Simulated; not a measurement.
# ZnS (F-43m): Sb_S, q = 0

Aim: the structure, spin and electronic states of Sb_S in ZnS (F-43m) with charge 0. The model is a cell of 54 host atoms with 1 S taken out and 1 Sb put in.

Method: plane-wave PAW DFT, r2SCAN; relaxation and single points of a defect supercell.

## Step 1: The structure

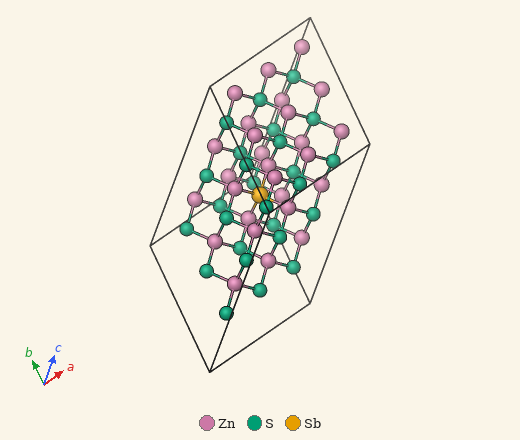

Start, viewed from a free direction; zinc pink, sulfur teal, antimony orange.

The cell holds 54 atoms: 27 Zn, 26 S and 1 Sb. Cell: a = 11.435 Å, b = 11.435 Å, c = 11.435 Å, α = 60.0°, β = 60.0°, γ = 60.0°. It derives from ZnS (space group F-43m). Nearest the centre at fractional (0.250, 0.583, 0.583): Sb10 at 0.00 Å, Zn35 at 2.33 Å, Zn17 at 2.33 Å, Zn29 at 2.33 Å, Zn33 at 2.33 Å, S16 at 3.81 Å, S12 at 3.81 Å, S52 at 3.81 Å.

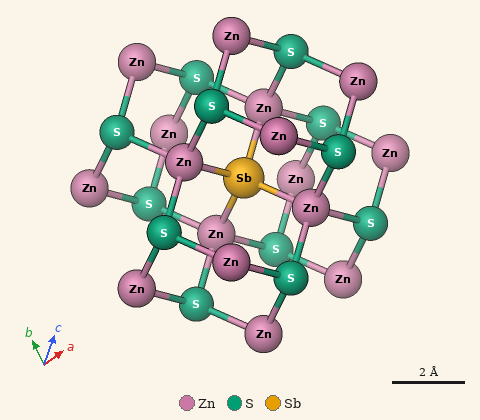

The atoms within 5 Å of the centre.

As a file:

```xyz
54
Lattice="0.0000 8.0855 8.0855 8.0855 0.0000 8.0855 8.0855 8.0855 0.0000" Properties=species:S:1:pos:R:3 pbc="T T T"
Zn    0.0000    0.0000    0.0000
S     4.0427    4.0427    4.0427
Zn    2.6952    2.6952    0.0000
S     6.7379    6.7379    4.0427
Zn    5.3903    5.3903    0.0000
S     9.4331    9.4331    4.0427
Zn    2.6952    0.0000    2.6952
S     6.7379    4.0427    6.7379
Zn    5.3903    2.6952    2.6952
Sb    9.4331    6.7379    6.7379
Zn    8.0855    5.3903    2.6952
S    12.1282    9.4331    6.7379
Zn    5.3903    0.0000    5.3903
S     9.4331    4.0427    9.4331
Zn    8.0855    2.6952    5.3903
S    12.1282    6.7379    9.4331
Zn   10.7806    5.3903    5.3903
S    14.8234    9.4331    9.4331
Zn    0.0000    2.6952    2.6952
S     4.0427    6.7379    6.7379
Zn    2.6952    5.3903    2.6952
S     6.7379    9.4331    6.7379
Zn    5.3903    8.0855    2.6952
S     9.4331   12.1282    6.7379
Zn    2.6952    2.6952    5.3903
S     6.7379    6.7379    9.4331
Zn    5.3903    5.3903    5.3903
S     9.4331    9.4331    9.4331
Zn    8.0855    8.0855    5.3903
S    12.1282   12.1282    9.4331
Zn    5.3903    2.6952    8.0855
S     9.4331    6.7379   12.1282
Zn    8.0855    5.3903    8.0855
S    12.1282    9.4331   12.1282
Zn   10.7806    8.0855    8.0855
S    14.8234   12.1282   12.1282
Zn    0.0000    5.3903    5.3903
S     4.0427    9.4331    9.4331
Zn    2.6952    8.0855    5.3903
S     6.7379   12.1282    9.4331
Zn    5.3903   10.7806    5.3903
S     9.4331   14.8234    9.4331
Zn    2.6952    5.3903    8.0855
S     6.7379    9.4331   12.1282
Zn    5.3903    8.0855    8.0855
S     9.4331   12.1282   12.1282
Zn    8.0855   10.7806    8.0855
S    12.1282   14.8234   12.1282
Zn    5.3903    5.3903   10.7806
S     9.4331    9.4331   14.8234
Zn    8.0855    8.0855   10.7806
S    12.1282   12.1282   14.8234
Zn   10.7806   10.7806   10.7806
S    14.8234   14.8234   14.8234
```

Known beforehand: the electronic dielectric constant, 6.09, and the static one, 9.21, computed on the host (DFPT, PBEsol, on the r2SCAN cell), and a cell off the functional's own equilibrium shifts the ionic part.

The cell's shortest repeat is 11.4 Å.

Spin is on, and the cell's moment is fixed at 1 μB.

## Step 2: Relaxation, r2SCAN

Random displacements of about 0.05 Å break the site symmetry at the start, so that the relaxation can reach a distorted minimum if there is one. Forces are taken at one point at (¼, ¼, ¼). The electron count is odd, so at least one spin is unpaired; this run locks the moment at 1 μB.

q0_M1.relax/input.yaml

```yaml
crystal:
  lattice:
    - [0.0, 2.69516123, 2.69516123]
    - [2.69516123, 0.0, 2.69516123]
    - [2.69516123, 2.69516123, 0.0]
  atoms:
    - { symbol: Zn, position: [0.0, 0.0, 0.0] }
    - { symbol: S, position: [0.75, 0.75, 0.75] }
  supercell: [3, 3, 3]
  defects: [{ substitution: { at: 9, symbol: Sb } }]
basis:
  ecutwfc: 500
  xc_grid: 2
hamiltonian:
  xc: r2scan
  pseudopotentials: { kind: paw, paw: { folder: soft_1 } }
kpoints:
  mp_grid: { grid: [1, 1, 1], shift: [0.25, 0.25, 0.25] }
magnetization:
  spin_polarized: true
  initial_magnetization: 1
  spin_locking: { lock_magnetization: hard }
scf:
  occupations: { method: fixed }
  max_iter: 60
output:
  forces: true
  charged_corrections: { epsilon: 6.09, static_epsilon: 9.21 }
relax:
  f_tol: 0.02
  max_steps: 80
  random_displacement: { amplitude: 0.05, seed: 7908 }
checkpoint:
  write: "../q0_M1.relax.run"
  compress: false
  write_wavefunctions: true
  write_every: 100000
```

Command:

```sh
dft run input.yaml --threads 4 --pin off --max-ram 15073MiB --backend cpu --events-out ev --progress --plain --runs-dir out
```

Numbers of over 12 decimals in the logs are rounded to 6 here.

The log of the run:

```text
[... repeated set-up lines and file paths are left out, and long positions are rounded to six places ...]
Warning: This run holds its total moment fixed (magnetization.spin_locking.lock_magnetization: hard) and mixes its density by anderson or broyden (scf.mixing.algorithm, typed or taken by auto). [...]
Engine: dft, aarch64-unknown-linux-gnu
Pseudopotentials: kind: paw
Pseudopotential: Zn, paw, valence charge 12, recommended cutoff 500 eV (meta_gga), soft_1/Zn.paw
Pseudopotential: S, paw, valence charge 6, recommended cutoff 500 eV (meta_gga), soft_1/S.paw
Pseudopotential: Sb, paw, valence charge 15, recommended cutoff 500 eV (meta_gga), soft_1/Sb.paw
Functional definition: r2SCAN
  parameter k0 = 0.174
  parameter k1 = 0.065
  parameter a1 = 4.9479
  exchange = r2scan_x(k0 = k0, k1 = k1, a1 = a1)
  correlation = r2scan_c
Crystal: 54 atoms, lattice volume = 1057.178 Å³
Basis set: ecut = 500 eV, 26813 PW (Γ), exchange–correlation on 180×180×180 points (8 copies of the dense FFT grid, shifted against one another)
Bands: 302, of which v1, the nominal top of the filled ones, is band 248 counted from 1 (247 counted from 0)
Symmetry: 1 space group operations
k-points: 1
Non-local potential: Zn, projectors of the file, l = 0: 2, l = 1: 2, l = 2: 3, l = 3: 1
Non-local potential: S, projectors of the file, l = 0: 2, l = 1: 2, l = 2: 1
Non-local potential: Sb, projectors of the file, l = 0: 2, l = 1: 2, l = 2: 2, l = 3: 1
PAW form: soft (Blöchl's): semilocal exchange-correlation on the pseudo side does not see the compensation charge
PAW frozen core: Zn, regenerated for the run's functional (the file was generated under x = pbe(κ = 0.804, μ = 0.219515), c = pbe(β = 0.066725))
PAW frozen core: S, regenerated for the run's functional (the file was generated under x = pbe(κ = 0.804, μ = 0.219515), c = pbe(β = 0.066725))
PAW frozen core: Sb, regenerated for the run's functional (the file was generated under x = pbe(κ = 0.804, μ = 0.219515), c = pbe(β = 0.066725))
PAW one-centre angular grid: Zn, 590 points (default); XC on 160 Gauss nodes
PAW one-centre angular grid: S, 302 points (default); XC on 160 Gauss nodes
PAW one-centre angular grid: Sb, 590 points (default); XC on 160 Gauss nodes
Initial density: superposition of atomic densities (chi_scale 0.1, normalization cell, long waves kept (reshape's long-wave potential 0.14 eV rms))
Starting moments: Σ|m| = 1 μB on 54 of 54 sites
Initial wavefunctions: pseudopotential atomic-orbital guess
Functional: x = r2scan, c = r2scan; τ floored in thin density (d = 2e-4 eV/Å³)
SCF iter   1: F=—  HF=-119890.659580 eV  |F-HF|=—  |Δ(HF+E_count)|=         —  Δρ=2.68e-2 (↑2.56e-2 ↓2.68e-2)  dr2=1.85e1  dr2_τ=1.07e-1  dr2_m=2.37e-2  M=1.000 μB ∫|m|=1.033 μB  β_m=1.20  ethr=3.10e-3  ⟨swp⟩=5.0  Hψ=2206  notcnv=0  defer=98
preconditioner: auto → Resta (q_TF=auto, 2.404 Å⁻¹)  ε∞=5.5  [insulator: Δε(μ)=0.014 eV  Ē_g=11.887 eV  n_scr=258 (ndim 8)  ℏωp=25.2 eV  f_vac=0.000  ε∞_Penn≈5.5]
spin=Collinear: Resta preconditioning applied to the charge; magnetization (m = ρ↑ − ρ↓) channel mixes plain (no charge-response kernel on spin).
SCF iter   2: F=—  HF=-119889.186270 eV  |F-HF|=—  |Δ(HF+E_count)|=    1.47e0  Δρ=1.56e-2 (↑1.56e-2 ↓1.53e-2)  dr2=7.55e0  dr2_τ=1.23e-2  dr2_m=3.44e-3  M=1.000 μB ∫|m|=1.180 μB  β_m=1.20  ethr=3.10e-3  ⟨swp⟩=3.0  Hψ=1106  notcnv=0  defer=103  κ⁻¹=1.0e0(r=1)
SCF iter   3: F=—  HF=-119888.926537 eV  |F-HF|=—  |Δ(HF+E_count)|=   2.60e-1  Δρ=5.64e-3 (↑5.60e-3 ↓5.64e-3)  dr2=1.33e0  dr2_τ=3.18e-3  dr2_m=2.48e-3  M=1.000 μB ∫|m|=1.217 μB  β_m=1.20  ethr=1.52e-3  ⟨swp⟩=3.0  Hψ=952  notcnv=0  defer=105  κ⁻¹=3.5e-2(r=2)
SCF iter   4: F=—  HF=-119888.882718 eV  |F-HF|=—  |Δ(HF+E_count)|=   4.38e-2  Δρ=2.22e-3 (↑1.80e-3 ↓2.22e-3)  dr2=1.37e-1  dr2_τ=7.74e-4  dr2_m=2.32e-3  M=1.000 μB ∫|m|=1.168 μB  β_m=1.20  ethr=2.69e-4  ⟨swp⟩=2.5  Hψ=1106  notcnv=0  defer=105  κ⁻¹=9.0e-3(r=3)
SCF iter   5: F=—  HF=-119888.923552 eV  |F-HF|=—  |Δ(HF+E_count)|=   4.08e-2  Δρ=1.48e-3 (↑1.48e-3 ↓1.36e-3)  dr2=6.00e-2  dr2_τ=2.26e-4  dr2_m=1.17e-4  M=1.000 μB ∫|m|=1.161 μB  β_m=1.20  ethr=2.77e-5  ⟨swp⟩=2.0  Hψ=728  notcnv=0  defer=105  κ⁻¹=2.0e-3(r=4)
SCF iter   6: F=—  HF=-119888.930938 eV  |F-HF|=—  |Δ(HF+E_count)|=   7.39e-3  Δρ=5.07e-4 (↑4.14e-4 ↓5.07e-4)  dr2=6.81e-3  dr2_τ=3.38e-5  dr2_m=1.41e-4  M=1.000 μB ∫|m|=1.163 μB  β_m=1.20  ethr=1.21e-5  ⟨swp⟩=3.0  Hψ=947  notcnv=0  defer=105  κ⁻¹=4.8e-4(r=5)
SCF iter   7: F=—  HF=-119888.932035 eV  |F-HF|=—  |Δ(HF+E_count)|=   1.10e-3  Δρ=3.37e-4 (↑2.83e-4 ↓3.37e-4)  dr2=3.93e-3  dr2_τ=1.30e-5  dr2_m=6.34e-5  M=1.000 μB ∫|m|=1.168 μB  β_m=1.20  ethr=1.38e-6  ⟨swp⟩=2.0  Hψ=1038  notcnv=0  defer=105  κ⁻¹=1.1e-4(r=6)
SCF iter   8: F=—  HF=-119888.933028 eV  |F-HF|=—  |Δ(HF+E_count)|=   9.93e-4  Δρ=3.39e-4 (↑2.08e-4 ↓3.39e-4)  dr2=4.62e-3  dr2_τ=8.66e-6  dr2_m=8.86e-5  M=1.000 μB ∫|m|=1.170 μB  β_m=1.20  ethr=7.93e-7  ⟨swp⟩=3.0  Hψ=1004  notcnv=0  defer=105  κ⁻¹=1.2e-5(r=7)
SCF iter   9: F=—  HF=-119888.932531 eV  |F-HF|=—  |Δ(HF+E_count)|=   4.97e-4  Δρ=3.16e-4 (↑2.02e-4 ↓3.16e-4)  dr2=3.64e-3  dr2_τ=9.28e-6  dr2_m=8.76e-5  M=1.000 μB ∫|m|=1.171 μB  β_m=1.20  ethr=7.93e-7  ⟨swp⟩=2.5  Hψ=943  notcnv=0  defer=105  κ⁻¹=2.9e-6(r=8)
SCF iter  10: F=—  HF=-119888.932070 eV  |F-HF|=—  |Δ(HF+E_count)|=   4.61e-4  Δρ=3.93e-4 (↑2.06e-4 ↓3.93e-4)  dr2=4.10e-3  dr2_τ=1.46e-5  dr2_m=2.30e-4  M=1.000 μB ∫|m|=1.176 μB  β_m=1.20  ethr=7.36e-7  ⟨swp⟩=3.0  Hψ=1443  notcnv=0  defer=105  κ⁻¹=4.2e-6(r=8)
SCF iter  11: F=—  HF=-119888.931828 eV  |F-HF|=—  |Δ(HF+E_count)|=   2.42e-4  Δρ=4.18e-4 (↑2.07e-4 ↓4.18e-4)  dr2=4.65e-3  dr2_τ=1.62e-5  dr2_m=2.74e-4  M=1.000 μB ∫|m|=1.176 μB  β_m=1.20  ethr=7.36e-7  ⟨swp⟩=2.5  Hψ=943  notcnv=0  defer=105  κ⁻¹=6.7e-6(r=8)
SCF iter  12: F=—  HF=-119888.933118 eV  |F-HF|=—  |Δ(HF+E_count)|=   1.29e-3  Δρ=1.78e-4 (↑1.38e-4 ↓1.78e-4)  dr2=6.51e-4  dr2_τ=3.78e-6  dr2_m=4.58e-5  M=1.000 μB ∫|m|=1.176 μB  β_m=1.20  ethr=7.36e-7  ⟨swp⟩=4.0  Hψ=1690  notcnv=0  defer=105  κ⁻¹=1.0e-4(r=8)
SCF iter  13: F=—  HF=-119888.932910 eV  |F-HF|=—  |Δ(HF+E_count)|=   2.08e-4  Δρ=2.37e-4 (↑8.73e-5 ↓2.37e-4)  dr2=1.31e-3  dr2_τ=6.14e-6  dr2_m=1.18e-4  M=1.000 μB ∫|m|=1.181 μB  β_m=1.20  ethr=1.32e-7  ⟨swp⟩=3.5  Hψ=1729  notcnv=0  defer=105  κ⁻¹=2.4e-4(r=8)
SCF iter  14: F=—  HF=-119888.932991 eV  |F-HF|=—  |Δ(HF+E_count)|=   8.12e-5  Δρ=2.06e-4 (↑7.88e-5 ↓2.06e-4)  dr2=9.98e-4  dr2_τ=4.72e-6  dr2_m=8.94e-5  M=1.000 μB ∫|m|=1.179 μB  β_m=1.20  ethr=1.32e-7  ⟨swp⟩=2.5  Hψ=993  notcnv=0  defer=105  κ⁻¹=6.5e-4(r=8)
[...]
SCF iter   4: F=—  HF=-119890.240516 eV  |F-HF|=—  |Δ(HF+E_count)|=   4.62e-4  Δρ=1.37e-4 (↑1.37e-4 ↓9.04e-5)  dr2=1.07e-3  dr2_τ=1.34e-6  dr2_m=7.95e-6  M=1.000 μB ∫|m|=1.169 μB  β_m=1.20  ethr=7.02e-7  ⟨swp⟩=3.0  Hψ=1435  notcnv=0  defer=105  κ⁻¹=7.3e-3(r=3)
SCF iter   5: F=—  HF=-119890.240533 eV  |F-HF|=—  |Δ(HF+E_count)|=   1.76e-5  Δρ=5.64e-5 (↑4.05e-5 ↓5.64e-5)  dr2=7.88e-5  dr2_τ=3.73e-7  dr2_m=6.19e-6  M=1.000 μB ∫|m|=1.168 μB  β_m=1.20  ethr=2.16e-7  ⟨swp⟩=3.0  Hψ=1217  notcnv=0  defer=100  κ⁻¹=7.0e-4(r=4)
SCF iter   6: F=—  HF=-119890.241225 eV  |F-HF|=—  |Δ(HF+E_count)|=   6.92e-4  Δρ=3.98e-5 (↑3.03e-5 ↓3.98e-5)  dr2=4.33e-5  dr2_τ=1.55e-7  dr2_m=1.60e-6  M=1.000 μB ∫|m|=1.169 μB  β_m=1.20  ethr=1.59e-8  ⟨swp⟩=3.0  Hψ=1433  notcnv=0  defer=99  κ⁻¹=6.9e-4(r=5)
SCF iter   7: F=—  HF=-119890.241242 eV  |F-HF|=—  |Δ(HF+E_count)|=   1.70e-5  Δρ=1.34e-5 (↑1.34e-5 ↓1.28e-5)  dr2=6.93e-6  dr2_τ=2.09e-8  dr2_m=1.90e-7  M=1.000 μB ∫|m|=1.169 μB  β_m=1.20  ethr=8.75e-9  ⟨swp⟩=3.0  Hψ=1433  notcnv=0  defer=99  κ⁻¹=3.2e-4(r=6)
SCF iter   8: F=—  HF=-119890.241244 eV  |F-HF|=—  |Δ(HF+E_count)|=   2.70e-6  Δρ=6.44e-6 (↑6.44e-6 ↓6.43e-6)  dr2=2.22e-6  dr2_τ=6.56e-9  dr2_m=2.35e-8  M=1.000 μB ∫|m|=1.169 μB  β_m=1.20  ethr=1.40e-9  ⟨swp⟩=3.0  Hψ=1433  notcnv=0  defer=99  κ⁻¹=1.5e-4(r=7)
SCF iter   9: F=—  HF=-119890.241245 eV  |F-HF|=—  |Δ(HF+E_count)|=   3.83e-7  Δρ=4.26e-6 (↑3.26e-6 ↓4.26e-6)  dr2=7.32e-7  dr2_τ=2.52e-9  dr2_m=3.31e-8  M=1.000 μB ∫|m|=1.169 μB  β_m=1.20  ethr=4.48e-10  ⟨swp⟩=3.0  Hψ=1432  notcnv=0  defer=99  κ⁻¹=4.4e-5(r=8)
SCF iter  10: F=—  HF=-119890.241245 eV  |F-HF|=—  |Δ(HF+E_count)|=   2.47e-7  Δρ=2.25e-6 (↑1.83e-6 ↓2.25e-6)  dr2=1.93e-7  dr2_τ=6.90e-10  dr2_m=1.10e-8  M=1.000 μB ∫|m|=1.169 μB  β_m=1.20  ethr=1.48e-10  ⟨swp⟩=3.0  Hψ=1218  notcnv=0  defer=99  κ⁻¹=2.2e-5(r=8)
SCF iter  11: F=—  HF=-119890.241245 eV  |F-HF|=—  |Δ(HF+E_count)|=   9.30e-8  Δρ=9.33e-7 (↑8.09e-7 ↓9.33e-7)  dr2=2.90e-8  dr2_τ=1.04e-10  dr2_m=1.26e-9  M=1.000 μB ∫|m|=1.169 μB  β_m=1.20  ethr=2.02e-11  ⟨swp⟩=5.0  Hψ=2509  notcnv=0  κ⁻¹=5.5e-6(r=8)
SCF iter  12: F=-119890.241245 eV  HF=-119890.241245 eV  |F-HF|=3.43e-9  |Δ(HF+E_count)|=   1.27e-8  Δρ=5.37e-7 (↑5.37e-7 ↓5.29e-7)  dr2=1.16e-8  dr2_τ=3.14e-11  dr2_m=7.43e-11  M=1.000 μB ∫|m|=1.169 μB  ethr=5.85e-12  ⟨swp⟩=4.0  Hψ=2035  notcnv=0
SCF 10 converged in 12 iterations: F = -119890.241245 eV  dr2 = 1.16e-8
relax step  10: F+E_penalty+E_count = -119890.24124517 eV  Δ(F+E_penalty+E_count) = -3.718e-4 eV  max|allowed force component| = 1.803e-2 eV/Å  Δτ_max = 0.0213 Å  (12 SCF iters, accepted)
NSCF: frozen V_eff on 1 k-points
the band table was solved once a step of the walk had ended and its energy, with any forces and stress, was formed, with the checks that follow a solve (2655 applications of the Hamiltonian). They found nothing against the state; [...]
iter 1 solved again at ethr=2.34e-12 eV; its pass at ethr=3.10e-3 eV (dr2=1.16e-8 eV) is discarded
SCF iter   1: F=—  HF=-119890.241245 eV  |F-HF|=—  |Δ(HF+E_count)|=         —  Δρ=5.37e-7 (↑5.37e-7 ↓5.28e-7)  dr2=1.16e-8  dr2_τ=3.14e-11  dr2_m=7.43e-11  M=1.000 μB ∫|m|=1.169 μB  β_m=1.20  ethr=2.34e-12  ⟨swp⟩=2.0  Hψ=2147  notcnv=0
SCF iter   2: F=-119890.241245 eV  HF=-119890.241245 eV  |F-HF|=1.69e-9  |Δ(HF+E_count)|=   2.43e-9  Δρ=4.09e-7 (↑4.03e-7 ↓4.09e-7)  dr2=7.81e-9  dr2_τ=1.79e-11  dr2_m=2.02e-11  M=1.000 μB ∫|m|=1.169 μB  ethr=2.33e-12  ⟨swp⟩=3.0  Hψ=1540  notcnv=0
SCF 11 converged in 2 iterations: F = -119890.241245 eV  dr2 = 7.81e-9
NSCF: frozen V_eff on 1 k-points
the band table was solved once a step of the walk had ended and its energy, with any forces and stress, was formed, with the checks that follow a solve (1853 applications of the Hamiltonian). They found nothing against the state; [...]
SCF converged after 2 iterations
Stability not checked: this state was not tested for a lower state beside it, because the mixer in use, unlike msr1, does not test its closes by its own steps (another_mixer; see scf.mixing.algorithm and scf.lower_state_search)
Magnetization: 1.0000 μB (248.0000 up, 247.0000 down)
Absolute magnetization: 1.1744 μB (∫|ρ↑−ρ↓|, with the PAW one-centre terms)
Spin contamination: 0.0051 ħ² per cell (⟨S²⟩ above its minimum at these occupations)
Per-site moments (μB) at R_I (Å): [(-2.1805085457675233e-5, 0.958670), (0.00135613, 0.958776), (-6.107905254314569e-5, 0.957288), [... 51 left out ...]
Free energy (F): -119890.241245 eV
Harris-Foulkes:  -119890.241245 eV  (|F-HF|=1.69e-9)
Internal energy: -119890.241245 eV  (E = F + TS)
E sigma→0 (E₀):  -119890.241245 eV
Fermi energy:    6.589126 (↑ 6.490645, ↓ 6.589126) eV
--- Per-component energies (eV) ---
  E_band       = -158.951506
  E_kinetic    = 6878.414506
  E_local      = -62760.868856  (includes V_loc(G=0)·N_el)
  E_nonlocal   = 23595.401341
  E_hartree    = 24082.521536
  E_xc         = -4168.585833
  E_vxc        = -3806.372094  (∫ρ·V_xc dr)
  E_paw        = -72352.173553  (= ΣΔE_a)
  E_vpaw       = -12416.258891  (= ΣTr[D̂ρ^β])
  E_aug_tail   = 0.001925  (compensation charges beyond the density's cutoff)
  E_vtau       = 185.687637  (kinetic-family band-sum trace: ∫τ·v_τ [+ j·A + Jᵃ·Aᵃ] dr)
  E_ewald      = -35157.673778
  E_core_change = -7.278533  (= ΣΔE_core)
  E_smearing   = -0.000000  (= −TS)
  E_closure    = -0.000000  (closes the sum)
  Σ components = -119890.241245   (vs F -119890.241245, Δ=0.00e0)
--- Forces (eV/Å), atoms counted from 1 ---
  atom   1  Zn     0.00131114    -0.00128101    -0.00248298
  atom   2  S      0.00281033     0.00395276    -0.00376481
  [... 7 atoms left out ...]
  atom  10  Sb     0.00650262     0.00682828    -0.01046627
  [... 1 atom left out ...]
  atom  12  S     -0.00209168    -0.00636157    -0.00295482
  [... 3 atoms left out ...]
  atom  16  S      0.00000650    -0.00228067    -0.00145703
  atom  17  Zn     0.00620399     0.00311515    -0.01803958
  [... 10 atoms left out ...]
  atom  28  S      0.00215886     0.00349332     0.00027842
  atom  29  Zn     0.01051418    -0.00439642    -0.00382533
  [... 3 atoms left out ...]
  atom  33  Zn     0.00663899    -0.00567616     0.01605710
  [... 1 atom left out ...]
  atom  35  Zn     0.00017568     0.00060222     0.00942892
  [... 12 atoms left out ...]
  atom  48  S     -0.00221228    -0.00274394     0.00606474
  [... 3 atoms left out ...]
  atom  52  S     -0.00595453     0.00154424     0.00582789
  [... 2 atoms left out ...]
  max |Σ_I F_I| component: 8.68e-4 eV/Å
--- Band table (eV) ---
  k-point 0 ↑: bands = ["-21.7729", "-21.7016", "-21.6872", "-21.5160", [... 294 left out ...] "13.0061", "13.0706", "13.0852", "13.1218"]
  k-point 0 ↓: bands = ["-21.6670", "-21.6180", "-21.6051", "-21.5038", [... 294 left out ...] "13.0225", "13.0792", "13.0914", "13.1395"]
--- Relaxed structure (10 steps of the walk, 7 accepted, 0 SCFs on fresh bases) ---
  F+E_penalty+E_count = -119890.24124517 eV   max|allowed force component| = 1.803e-2 eV/Å
  atoms:
    - { symbol: Zn, position: [-0.000551, -0.000231, 0.000468] }
    - { symbol: S, position: [0.250745, 0.248126, 0.249087] }
    [... 7 atoms left out ...]
    - { symbol: Sb, position: [0.248301, 0.587851, 0.582455] }
    [... 1 atom left out ...]
    - { symbol: S, position: [0.249563, 0.584091, 0.921790] }
    [... 3 atoms left out ...]
    - { symbol: S, position: [0.249527, 0.921805, 0.583664] }
    - { symbol: Zn, position: [-0.018405, 0.665975, 0.678126] }
    [... 10 atoms left out ...]
    - { symbol: S, position: [0.587769, 0.584311, 0.583794] }
    - { symbol: Zn, position: [0.342475, 0.306634, 0.670155] }
    [... 3 atoms left out ...]
    - { symbol: Zn, position: [0.347571, 0.661284, 0.313598] }
    [... 1 atom left out ...]
    - { symbol: Zn, position: [0.338768, 0.672583, 0.673040] }
    [... 12 atoms left out ...]
    - { symbol: S, position: [0.911040, 0.582254, 0.925459] }
    [... 3 atoms left out ...]
    - { symbol: S, position: [0.913741, 0.917981, 0.585208] }
    [... 2 atoms left out ...]
```

Elapsed: 13 min, on 4 threads of Arm Neoverse V2, shared host; peak memory 5 GiB.

(Part 1 of 2 ends here.)

[Logs are printed without paths, hosts, clocks, repeated set-up lines and the standing remarks that a program may print on its own settings, such as how far it seeks lower states.]

[Hosts, paths, dates, database ids (printed as entryN), source tags and the programs' standing remarks are cut or masked in the printed files.]

[A defect's name tells the site on which it was built; relaxed atoms can leave that site.]

[For some hosts the program warned that the k-mesh of the response run may be too coarse for force constants and the static dielectric constant; such warnings are not shown here.]
